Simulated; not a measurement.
**Elastic-constant calculation, with input and output: TiS**

- system: TiS (P-6m2, 2 atoms in the cell)
- method: DFT, PBEsol, PAW with the program's default frozen-core files, scalar-relativistic; elastic constants from stresses of strained cells, no spin polarisation

The structure derives from a Materials Project entry. It belongs to a series of runs on one base structure; here: ions clamped, PAW files.

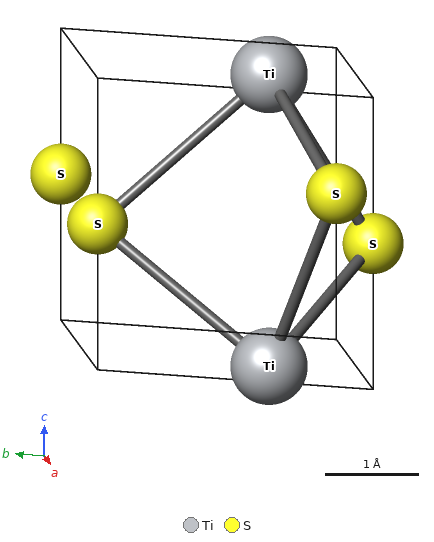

**Figure 1.** The structure (ball-and-stick view of the cell of the calculation, seen at an oblique angle).

## The input
```yaml
crystal:
  lattice:
    - [3.22055685188, 0.0, 0.0]
    - [-1.61027842594, 2.78908404806, 0.0]
    - [0.0, 0.0, 3.18540490528]
  atoms:
    - { symbol: Ti, position: [0.666666666667, 0.333333333333, 0.0] }
    - { symbol: S, position: [0.0, 0.0, 0.5] }
kpoints:
  mp_grid: { grid: [16, 16, 14] }
scf:
  occupations: { method: fermi_dirac, width: 0.05 }
hamiltonian:
  xc: pbesol
  pseudopotentials: { kind: paw }
elastic:
  mode: clamped_ion
  stencil: two_point
  amplitude: 0.005
```

Command:
```bash
dft run input.yaml --threads 1 --pin off --max-ram 2048MiB --backend cpu --events-out ev --progress --plain --runs-dir out
```

## The program's output
```
Engine: dft, x86_64-unknown-linux-gnu
Pseudopotentials: kind: paw
Pseudopotential: Ti, paw, valence charge 12, recommended cutoff 420 eV (normal), Ti.paw
Pseudopotential: S, paw, valence charge 6, recommended cutoff 420 eV (normal), S.paw
Functional definition: PBEsol
  exchange = pbesol_x
  correlation = pbesol_c
Crystal: 2 atoms, lattice volume = 28.613 Å³
Basis set: ecut = 420 eV, 551 PW (Γ)
Bands: 13, of which v1, the nominal top of the filled ones, is band 9 counted from 1 (8 counted from 0)
Symmetry: 12 space group operations
Space group: P-6m2 (ITA 187), of the structure as read, at distance tolerance 3.1e-5 Å
k-points: 240 of 3584 (time reversal used)
Non-local potential: Ti, projectors of the file, l = 0: 3, l = 1: 2, l = 2: 3, l = 3: 1
Non-local potential: S, projectors of the file, l = 0: 2, l = 1: 2, l = 2: 2
PAW form: soft (Blöchl's): semilocal exchange-correlation on the pseudo side does not see the compensation charge
PAW frozen core: Ti, regenerated for the run's functional, and the local potential with it (the file was generated under x = pbe(κ = 0.804, μ = 0.2195149727645171), c = pbe(β = 0.06672455060314922))
PAW frozen core: S, regenerated for the run's functional, and the local potential with it (the file was generated under x = pbe(κ = 0.804, μ = 0.2195149727645171), c = pbe(β = 0.06672455060314922))
PAW one-centre angular grid: Ti, 590 points (default); XC on 64 Gauss nodes
PAW one-centre angular grid: S, 110 points (default); XC on 64 Gauss nodes
Initial density: superposition of atomic densities (neutral atoms: chi_scale 0, normalization atom), corrected by the library's trained network
Initial wavefunctions: pseudopotential atomic-orbital guess
Functional: x = pbesol(κ = 0.804, μ = 0.12345679012345678), c = pbesol(β = 0.046)
SCF iter   1: F=—  HF=-3362.090714 eV  |F-HF|=—  |Δ(HF+E_count)|=         —  Δρ=9.47e-3  dr2=2.23e-2  ethr=1.77e-3  ⟨swp⟩=5.0  Hψ=16947  notcnv=0
preconditioner: auto → none  [metal: Δε(μ)=0.019 eV  Ē_g=8.301 eV  σ=0.050 eV  W_gap=0.09  n_scr=8 (ndim 8)  ℏωp=22.0 eV  f_vac=0.000  D(μ)=0.29/eV (n_scr^D=0)  sad-step TF]
SCF iter   2: F=—  HF=-3362.084810 eV  |F-HF|=—  |Δ(HF+E_count)|=   5.90e-3  Δρ=4.82e-3  dr2=6.35e-3  ethr=1.24e-4  ⟨swp⟩=2.0  Hψ=5999  notcnv=0
SCF iter   3: F=—  HF=-3362.083132 eV  |F-HF|=—  |Δ(HF+E_count)|=   1.68e-3  Δρ=5.01e-4  dr2=3.97e-5  ethr=3.53e-5  ⟨swp⟩=2.3  Hψ=5564  notcnv=0
SCF iter   4: F=—  HF=-3362.083142 eV  |F-HF|=—  |Δ(HF+E_count)|=   9.52e-6  Δρ=8.43e-5  dr2=2.32e-6  ethr=2.20e-7  ⟨swp⟩=2.9  Hψ=5239  notcnv=0
SCF iter   5: F=—  HF=-3362.083140 eV  |F-HF|=—  |Δ(HF+E_count)|=   1.64e-6  Δρ=1.32e-5  dr2=3.44e-8  ethr=1.29e-8  ⟨swp⟩=2.0  Hψ=4021  notcnv=0
SCF iter   6: F=—  HF=-3362.083140 eV  |F-HF|=—  |Δ(HF+E_count)|=   6.15e-9  Δρ=1.82e-6  dr2=5.66e-10  ethr=1.91e-10  ⟨swp⟩=2.8  Hψ=4397  notcnv=0
SCF iter   7: F=—  HF=-3362.083140 eV  |F-HF|=—  |Δ(HF+E_count)|=  2.12e-10  Δρ=2.96e-7  dr2=2.10e-11  ethr=3.15e-12  ⟨swp⟩=2.0  Hψ=5073  notcnv=0
SCF iter   8: F=—  HF=-3362.083140 eV  |F-HF|=—  |Δ(HF+E_count)|=  9.09e-13  Δρ=4.29e-8  dr2=3.34e-13  ethr=1.16e-13 (applied; sched 1.00e-12)  ⟨swp⟩=2.1  Hψ=4347  notcnv=0
SCF iter   9: F=-3362.083140 eV  HF=-3362.083140 eV  |F-HF|=0.00e0  |Δ(HF+E_count)|=  4.55e-13  Δρ=4.25e-9  dr2=1.87e-15  ethr=1.00e-12  ⟨swp⟩=4.0  Hψ=9509  notcnv=0
the search or the solves at the SCF's close seem to have found levels that the self-consistency loop had missed (the run counts 1). By its estimate they hold under 1e-12 electrons; where the run keeps them, the occupations were computed again with them
SCF 1 converged in 9 iterations: F = -3362.083140 eV  dr2 = 1.87e-15
  greatest PAW one-centre occupation: 0.999 electrons in one spin orbital (limit 2), on the Ti atom at site 0 (counted from 0), in its partial waves of l = 0
Crystal: 2 atoms, lattice volume = 28.470 Å³
Symmetry: 4 space group operations
k-points: 584 of 3584 (time reversal used)
Initial density: handed on by an earlier stage of this run
Initial wavefunctions: those handed on with the density
iter 1 solved again at ethr=6.66e-7 eV; its pass at ethr=3.10e-3 eV (dr2=1.20e-4 eV) is discarded
SCF iter   1: F=—  HF=-3362.082594 eV  |F-HF|=—  |Δ(HF+E_count)|=         —  Δρ=6.24e-4  dr2=1.35e-4  ethr=6.66e-7  ⟨swp⟩=2.0  Hψ=48648  notcnv=0
preconditioner: auto → none  [metal: Δε(μ)=0.007 eV  Ē_g=8.286 eV  σ=0.050 eV  W_gap=0.03  n_scr=8 (ndim 8)  ℏωp=22.0 eV  f_vac=0.000  D(μ)=0.29/eV (n_scr^D=0)]
SCF iter   2: F=—  HF=-3362.082548 eV  |F-HF|=—  |Δ(HF+E_count)|=   4.59e-5  Δρ=2.13e-4  dr2=8.52e-6  ethr=6.66e-7  ⟨swp⟩=2.0  Hψ=9895  notcnv=0
SCF iter   3: F=—  HF=-3362.082546 eV  |F-HF|=—  |Δ(HF+E_count)|=   1.74e-6  Δρ=6.21e-5  dr2=5.22e-7  ethr=4.74e-8  ⟨swp⟩=2.2  Hψ=10195  notcnv=0
SCF iter   4: F=—  HF=-3362.082545 eV  |F-HF|=—  |Δ(HF+E_count)|=   1.03e-6  Δρ=8.44e-6  dr2=9.16e-9  ethr=2.90e-9  ⟨swp⟩=2.0  Hψ=10088  notcnv=0
SCF iter   5: F=—  HF=-3362.082545 eV  |F-HF|=—  |Δ(HF+E_count)|=  6.46e-10  Δρ=1.49e-6  dr2=2.77e-10  ethr=5.09e-11  ⟨swp⟩=2.2  Hψ=11702  notcnv=0
SCF iter   6: F=—  HF=-3362.082545 eV  |F-HF|=—  |Δ(HF+E_count)|=  4.55e-13  Δρ=2.20e-7  dr2=5.81e-12  ethr=1.54e-12  ⟨swp⟩=2.1  Hψ=11947  notcnv=0
SCF iter   7: F=—  HF=-3362.082545 eV  |F-HF|=—  |Δ(HF+E_count)|=  4.55e-13  Δρ=2.94e-8  dr2=1.25e-13  ethr=3.23e-14 (applied; sched 1.00e-12)  ⟨swp⟩=3.0  Hψ=13247  notcnv=0
SCF iter   8: F=-3362.082545 eV  HF=-3362.082545 eV  |F-HF|=4.55e-13  |Δ(HF+E_count)|=  4.55e-13  Δρ=4.87e-9  dr2=4.09e-15  ethr=1.00e-12  ⟨swp⟩=4.0  Hψ=22516  notcnv=0
SCF 2 converged in 8 iterations: F = -3362.082545 eV  dr2 = 4.09e-15
Crystal: 2 atoms, lattice volume = 28.756 Å³
Basis set: ecut = 420 eV, 567 PW (Γ)
iter 1 solved again at ethr=5.60e-10 eV; its pass at ethr=3.10e-3 eV (dr2=1.01e-7 eV) is discarded
SCF iter   1: F=—  HF=-3362.082552 eV  |F-HF|=—  |Δ(HF+E_count)|=         —  Δρ=8.85e-5  dr2=1.02e-7  ethr=5.60e-10  ⟨swp⟩=2.2  Hψ=47269  notcnv=0
preconditioner: auto → none  [metal: Δε(μ)=0.022 eV  Ē_g=8.232 eV  σ=0.050 eV  W_gap=0.11  n_scr=8 (ndim 8)  ℏωp=21.9 eV  f_vac=0.000  D(μ)=0.31/eV (n_scr^D=0)]
SCF iter   2: F=—  HF=-3362.082554 eV  |F-HF|=—  |Δ(HF+E_count)|=   1.19e-6  Δρ=4.40e-5  dr2=1.54e-8  ethr=5.60e-10  ⟨swp⟩=2.7  Hψ=10421  notcnv=0
SCF iter   3: F=—  HF=-3362.082554 eV  |F-HF|=—  |Δ(HF+E_count)|=   3.86e-7  Δρ=8.61e-6  dr2=6.36e-10  ethr=8.54e-11  ⟨swp⟩=1.0  Hψ=7592  notcnv=0
SCF iter   4: F=—  HF=-3362.082554 eV  |F-HF|=—  |Δ(HF+E_count)|=   1.53e-8  Δρ=5.84e-7  dr2=6.27e-12  ethr=3.54e-12  ⟨swp⟩=2.6  Hψ=10500  notcnv=0
SCF iter   5: F=—  HF=-3362.082554 eV  |F-HF|=—  |Δ(HF+E_count)|=  6.55e-11  Δρ=4.47e-8  dr2=2.09e-13  ethr=3.49e-14 (applied; sched 1.00e-12)  ⟨swp⟩=2.0  Hψ=11728  notcnv=0
SCF iter   6: F=-3362.082554 eV  HF=-3362.082554 eV  |F-HF|=0.00e0  |Δ(HF+E_count)|=  9.09e-13  Δρ=8.80e-9  dr2=6.49e-15  ethr=1.00e-12  ⟨swp⟩=4.0  Hψ=22651  notcnv=0
SCF 3 converged in 6 iterations: F = -3362.082554 eV  dr2 = 6.49e-15
iter 1 solved again at ethr=5.79e-7 eV; its pass at ethr=3.10e-3 eV (dr2=1.04e-4 eV) is discarded
SCF iter   1: F=—  HF=-3362.082380 eV  |F-HF|=—  |Δ(HF+E_count)|=         —  Δρ=5.25e-4  dr2=1.02e-4  ethr=5.79e-7  ⟨swp⟩=2.0  Hψ=19962  notcnv=0
preconditioner: auto → none  [metal: Δε(μ)=0.024 eV  Ē_g=8.293 eV  σ=0.050 eV  W_gap=0.12  n_scr=8 (ndim 8)  ℏωp=22.0 eV  f_vac=0.000  D(μ)=0.31/eV (n_scr^D=0)]
SCF iter   2: F=—  HF=-3362.082349 eV  |F-HF|=—  |Δ(HF+E_count)|=   3.17e-5  Δρ=1.59e-4  dr2=7.49e-6  ethr=5.64e-7  ⟨swp⟩=2.4  Hψ=4141  notcnv=0
SCF iter   3: F=—  HF=-3362.082347 eV  |F-HF|=—  |Δ(HF+E_count)|=   1.39e-6  Δρ=3.22e-5  dr2=1.93e-7  ethr=4.16e-8  ⟨swp⟩=2.1  Hψ=4037  notcnv=0
SCF iter   4: F=—  HF=-3362.082347 eV  |F-HF|=—  |Δ(HF+E_count)|=   5.63e-7  Δρ=5.41e-6  dr2=3.38e-9  ethr=1.07e-9  ⟨swp⟩=2.1  Hψ=4142  notcnv=0
SCF iter   5: F=—  HF=-3362.082347 eV  |F-HF|=—  |Δ(HF+E_count)|=   2.43e-9  Δρ=1.22e-6  dr2=2.07e-10  ethr=1.88e-11  ⟨swp⟩=2.2  Hψ=4713  notcnv=0
SCF iter   6: F=—  HF=-3362.082347 eV  |F-HF|=—  |Δ(HF+E_count)|=  7.91e-11  Δρ=8.86e-8  dr2=1.81e-12  ethr=1.15e-12  ⟨swp⟩=2.9  Hψ=4975  notcnv=0
SCF iter   7: F=-3362.082347 eV  HF=-3362.082347 eV  |F-HF|=0.00e0  |Δ(HF+E_count)|=    0.00e0  Δρ=9.78e-9  dr2=8.57e-15  ethr=1.00e-12  ⟨swp⟩=4.7  Hψ=10141  notcnv=0
SCF 4 converged in 7 iterations: F = -3362.082347 eV  dr2 = 8.57e-15
iter 1 solved again at ethr=9.59e-10 eV; its pass at ethr=3.10e-3 eV (dr2=1.73e-7 eV) is discarded
SCF iter   1: F=—  HF=-3362.082348 eV  |F-HF|=—  |Δ(HF+E_count)|=         —  Δρ=1.04e-4  dr2=1.78e-7  ethr=9.59e-10  ⟨swp⟩=2.2  Hψ=19190  notcnv=0
preconditioner: auto → none  [metal: Δε(μ)=0.015 eV  Ē_g=8.224 eV  σ=0.050 eV  W_gap=0.08  n_scr=8 (ndim 8)  ℏωp=21.9 eV  f_vac=0.000  D(μ)=0.30/eV (n_scr^D=0)]
SCF iter   2: F=—  HF=-3362.082349 eV  |F-HF|=—  |Δ(HF+E_count)|=   1.36e-6  Δρ=5.15e-5  dr2=2.16e-8  ethr=9.59e-10  ⟨swp⟩=2.8  Hψ=4289  notcnv=0
SCF iter   3: F=—  HF=-3362.082350 eV  |F-HF|=—  |Δ(HF+E_count)|=   4.39e-7  Δρ=1.24e-5  dr2=1.01e-9  ethr=1.20e-10  ⟨swp⟩=1.2  Hψ=3222  notcnv=0
SCF iter   4: F=—  HF=-3362.082350 eV  |F-HF|=—  |Δ(HF+E_count)|=   2.74e-8  Δρ=6.27e-7  dr2=5.38e-12  ethr=5.61e-12  ⟨swp⟩=1.1  Hψ=3177  notcnv=0
SCF iter   5: F=—  HF=-3362.082350 eV  |F-HF|=—  |Δ(HF+E_count)|=  6.91e-11  Δρ=4.71e-8  dr2=1.84e-13  ethr=2.99e-14 (applied; sched 1.00e-12)  ⟨swp⟩=2.1  Hψ=4853  notcnv=0
SCF iter   6: F=-3362.082350 eV  HF=-3362.082350 eV  |F-HF|=9.09e-13  |Δ(HF+E_count)|=  2.27e-12  Δρ=4.56e-9  dr2=3.45e-15  ethr=1.00e-12  ⟨swp⟩=4.0  Hψ=9440  notcnv=0
SCF 5 converged in 6 iterations: F = -3362.082350 eV  dr2 = 3.45e-15
Crystal: 2 atoms, lattice volume = 28.612 Å³
Symmetry: 2 space group operations
k-points: 962 of 3584 (time reversal used)
iter 1 solved again at ethr=3.45e-7 eV; its pass at ethr=3.10e-3 eV (dr2=6.21e-5 eV) is discarded
SCF iter   1: F=—  HF=-3362.082825 eV  |F-HF|=—  |Δ(HF+E_count)|=         —  Δρ=6.68e-4  dr2=9.97e-5  ethr=3.45e-7  ⟨swp⟩=2.0  Hψ=80164  notcnv=0
preconditioner: auto → none  [metal: Δε(μ)=0.021 eV  Ē_g=8.259 eV  σ=0.050 eV  W_gap=0.11  n_scr=8 (ndim 8)  ℏωp=22.0 eV  f_vac=0.000  D(μ)=0.30/eV (n_scr^D=0)]
SCF iter   2: F=—  HF=-3362.082787 eV  |F-HF|=—  |Δ(HF+E_count)|=   3.81e-5  Δρ=2.08e-4  dr2=9.91e-6  ethr=3.45e-7  ⟨swp⟩=2.8  Hψ=21022  notcnv=0
SCF iter   3: F=—  HF=-3362.082783 eV  |F-HF|=—  |Δ(HF+E_count)|=   3.70e-6  Δρ=2.69e-5  dr2=6.04e-8  ethr=5.51e-8  ⟨swp⟩=3.0  Hψ=20849  notcnv=0
SCF iter   4: F=—  HF=-3362.082782 eV  |F-HF|=—  |Δ(HF+E_count)|=   5.45e-7  Δρ=1.64e-6  dr2=3.39e-10  ethr=3.36e-10  ⟨swp⟩=1.6  Hψ=16819  notcnv=0
SCF iter   5: F=—  HF=-3362.082782 eV  |F-HF|=—  |Δ(HF+E_count)|=  4.00e-11  Δρ=3.92e-7  dr2=3.93e-11  ethr=1.88e-12  ⟨swp⟩=2.8  Hψ=21002  notcnv=0
SCF iter   6: F=—  HF=-3362.082782 eV  |F-HF|=—  |Δ(HF+E_count)|=  1.36e-11  Δρ=5.15e-8  dr2=3.69e-13  ethr=2.18e-13 (applied; sched 1.00e-12)  ⟨swp⟩=2.0  Hψ=19160  notcnv=0
SCF iter   7: F=-3362.082782 eV  HF=-3362.082782 eV  |F-HF|=0.00e0  |Δ(HF+E_count)|=    0.00e0  Δρ=8.78e-9  dr2=1.09e-14  ethr=1.00e-12  ⟨swp⟩=4.0  Hψ=37990  notcnv=0
SCF 6 converged in 7 iterations: F = -3362.082782 eV  dr2 = 1.09e-14
iter 1 solved again at ethr=1.61e-10 eV; its pass at ethr=3.10e-3 eV (dr2=2.91e-8 eV) is discarded
SCF iter   1: F=—  HF=-3362.082782 eV  |F-HF|=—  |Δ(HF+E_count)|=         —  Δρ=5.15e-5  dr2=2.99e-8  ethr=1.61e-10  ⟨swp⟩=2.2  Hψ=78189  notcnv=0
preconditioner: auto → none  [metal: Δε(μ)=0.021 eV  Ē_g=8.260 eV  σ=0.050 eV  W_gap=0.10  n_scr=8 (ndim 8)  ℏωp=22.0 eV  f_vac=0.000  D(μ)=0.30/eV (n_scr^D=0)]
SCF iter   2: F=—  HF=-3362.082782 eV  |F-HF|=—  |Δ(HF+E_count)|=   3.47e-7  Δρ=2.57e-5  dr2=5.30e-9  ethr=1.61e-10  ⟨swp⟩=2.0  Hψ=17084  notcnv=0
SCF iter   3: F=—  HF=-3362.082782 eV  |F-HF|=—  |Δ(HF+E_count)|=   1.15e-7  Δρ=3.73e-6  dr2=1.37e-10  ethr=2.94e-11  ⟨swp⟩=1.0  Hψ=12506  notcnv=0
SCF iter   4: F=—  HF=-3362.082782 eV  |F-HF|=—  |Δ(HF+E_count)|=   2.43e-9  Δρ=2.22e-7  dr2=9.40e-13  ethr=7.62e-13 (applied; sched 1.00e-12)  ⟨swp⟩=2.1  Hψ=16195  notcnv=0
SCF iter   5: F=-3362.082782 eV  HF=-3362.082782 eV  |F-HF|=0.00e0  |Δ(HF+E_count)|=  8.64e-12  Δρ=1.76e-8  dr2=5.18e-14  ethr=1.00e-12  ⟨swp⟩=4.3  Hψ=41607  notcnv=0
SCF 7 converged in 5 iterations: F = -3362.082782 eV  dr2 = 5.18e-14
SCF converged after 9 iterations
Free energy (F): -3362.083140 eV
Harris-Foulkes:  -3362.083140 eV  (|F-HF|=0.00e0)
Internal energy: -3362.080479 eV  (E = F + TS)
E sigma→0 (E₀):  -3362.081809 eV
Entropy (-TS):   -0.002661 eV (-1.330 meV/atom)
Fermi energy:    14.078938 eV
--- Per-component energies (eV) ---
  E_band       = -120.245923
  E_kinetic    = 385.008713
  E_local      = -904.067005  (includes V_loc(G=0)·N_el)
  E_nonlocal   = 37.326187
  E_hartree    = 375.155428
  E_xc         = -195.934431
  E_vxc        = -213.081359  (∫ρ·V_xc dr)
  E_paw        = -1606.929004  (= ΣΔE_a)
  E_vpaw       = -175.743433  (= ΣTr[D̂ρ^β])
  E_aug_tail   = 0.000117  (compensation charges beyond the density's cutoff)
  E_ewald      = -1452.841817
  E_core_change = 0.201334  (= ΣΔE_core)
  E_smearing   = -0.002661  (= −TS)
  E_closure    = 0.000000  (closes the sum)
  Σ components = -3362.083140   (vs F -3362.083140, Δ=0.00e0)
--- Forces (eV/Å), atoms counted from 1 ---
  atom   1  Ti     0.00000000     0.00000000    -0.00000000
  atom   2  S      0.00000000     0.00000000    -0.00000000
  max |Σ_I F_I| component: 7.40e-17 eV/Å
--- Stress (GPa, compression-positive) ---
       -0.002062       0.000000      -0.000000
       -0.000000      -0.002062       0.000000
       -0.000000       0.000000      -0.006376
  P = ⅓ Tr σ = -0.0035 GPa (-0.035 kbar)
--- Band table (eV; the first three rows and the last of 240) ---
  k-point 0: bands = ["-42.7963", "-19.2307", "-19.0438", "-19.0438", "-1.8483", "10.9363", "10.9363", "11.3620", "11.8084", "15.4672", "15.4672", "16.8950", "16.8950"]
  k-point 1: bands = ["-42.7955", "-19.2419", "-19.0429", "-19.0429", "-1.7884", "10.5915", "10.9671", "10.9671", "12.4653", "15.2564", "15.2564", "17.0304", "17.0304"]
  k-point 2: bands = ["-42.7931", "-19.2731", "-19.0402", "-19.0402", "-1.6146", "9.5626", "11.0538", "11.0538", "13.2105", "14.8387", "14.8387", "17.1982", "17.1982"]
  k-point 239: bands = ["-42.7501", "-19.3762", "-19.1986", "-19.1613", "0.6367", "7.4669", "7.8095", "9.2812", "13.8873", "16.3324", "16.6429", "17.4388", "18.5125"]
--- Elastic constants: 3 strain directions × 2 members + reference (group order 12) ---
  dense FFT box of the reference and of every strained cell: 24×24×24
  strains applied: 11, 33, 23; error gains: componentwise 1.00 (the most a stress slope's error grows in a printed constant), spectral 1.41 (1 for all six strains in a standard setting)
  C = ∂σ_k/∂η_j (tension-positive GPa; Voigt order 11 22 33 23 13 12):
       264.428     73.452    100.528      0.000     -0.000     -0.000
        73.452    264.428    100.528     -0.000      0.000      0.000
       100.541    100.541    354.657      0.000     -0.000     -0.000
         0.000     -0.000     -0.000    159.922     -0.000     -0.000
        -0.000      0.000     -0.000      0.000    159.922      0.000
         0.000     -0.000     -0.000     -0.000     -0.000     95.488
  reference stress σ⁰ (GPa):      0.002      0.002      0.006     -0.000      0.000      0.000
  C* (energy form; C + prestress term) asymmetry max|C*_kj − C*_jk| = 1.659e-2 GPa — a small one proves nothing (zero by symmetry where the batch's group is 432, −43m or m−3m); a large one is finite-difference/SCF noise where every solve meets its electron count
  moduli (Voigt/Reuss/Hill, GPa): K = 159.17/154.43/156.80   G = 123.67/116.18/119.92   E = 286.68   ν = 0.195
  mechanically stable: yes (min eigenvalue of sym C = 95.49 GPa)
  strain η (Voigt 11):  stress-route row diagonal C_11 = 264.43 GPa, energy-path curvature d²(F+E_count+ΔE)/dδ²/Ω₀ = 264.39 GPa
         δ    σ_11 (GPa)             F (eV)   n_scf  n_hpsi   n_pw
    -5.000e-3      -1.3430       -3362.0825449       8  142887    577
     5.000e-3       1.3013       -3362.0825540       6  114809    581
  strain η (Voigt 33):  stress-route row diagonal C_33 = 354.66 GPa, energy-path curvature d²(F+E_count+ΔE)/dδ²/Ω₀ = 354.61 GPa
         δ    σ_33 (GPa)             F (eV)   n_scf  n_hpsi   n_pw
    -5.000e-3      -1.7942       -3362.0823468       7   54030    581
     5.000e-3       1.7524       -3362.0823497       6   46093    581
  strain η (Voigt 23):  stress-route row diagonal C_44 = 159.92 GPa, energy-path curvature d²(F+E_count+ΔE)/dδ²/Ω₀ = 159.91 GPa
         δ    σ_23 (GPa)             F (eV)   n_scf  n_hpsi   n_pw
    -5.000e-3      -0.7996       -3362.0827825       7  224623    580
     5.000e-3       0.7996       -3362.0827825       5  173182    580
```

## File elastic.tsv
```
# convention: tension-positive GPa; Voigt order 11 22 33 23 13 12; engineering shear strains; stresses and constants hold the Pulay correction, whose part of sigma0, of c and of each member's stress the lines and columns named pulay_correction_..._gpa give (of
# sigma0_gpa = 2.0624282047e-3 2.0624282047e-3 6.3762569946e-3 -9.2644447322e-17 9.2644447322e-16 7.4115557858e-16
# pulay_correction_sigma0_gpa = -1.6697730789e-2 -1.6697730789e-2 -1.6618941667e-2 4.5236546544e-20 5.6545683180e-19 4.5236546544e-20
# c_energy_asymmetry_gpa = 1.6587012969e-2
# group_order = 12
# error_gain_componentwise = 1.0000000000e0	error_gain_spectral = 1.4142135624e0
# k_voigt_gpa = 1.5917273312e2	k_reuss_gpa = 1.5443164834e2	k_hill_gpa = 1.5680219073e2
# g_voigt_gpa = 1.2366600467e2	g_reuss_gpa = 1.1617594320e2	g_hill_gpa = 1.1992097394e2
# youngs_gpa = 2.8667956283e2	poisson = 1.9528533425e-1
# min_eigenvalue_gpa = 9.5488103307e1	stable = true
# k	c_k1_gpa	c_k2_gpa	c_k3_gpa	c_k4_gpa	c_k5_gpa	c_k6_gpa	c_energy_k1_gpa	c_energy_k2_gpa	c_energy_k3_gpa	c_energy_k4_gpa	c_energy_k5_gpa	c_energy_k6_gpa	pulay_correction_c_k1_gpa	pulay_correction_c_k2_gpa	pulay_correction_c_k3_gpa	pulay_correction_c_k4_gpa	pu
```

## Results in brief

```csv
quantity,value
outcome,converged
space group (tolerance 0.01 Å),P-6m2 (187)
electrons treated,18
free energy,−3362.0831 eV
Fermi energy,14.079 eV
pressure,0.00 GPa
largest force (length of the vector),under 0.001 eV/Å
hardware,"1 thread of Intel Xeon (Sapphire Rapids), 64 GiB of memory available, shared host"
wall time,82 s
peak memory,0.77 GiB
```
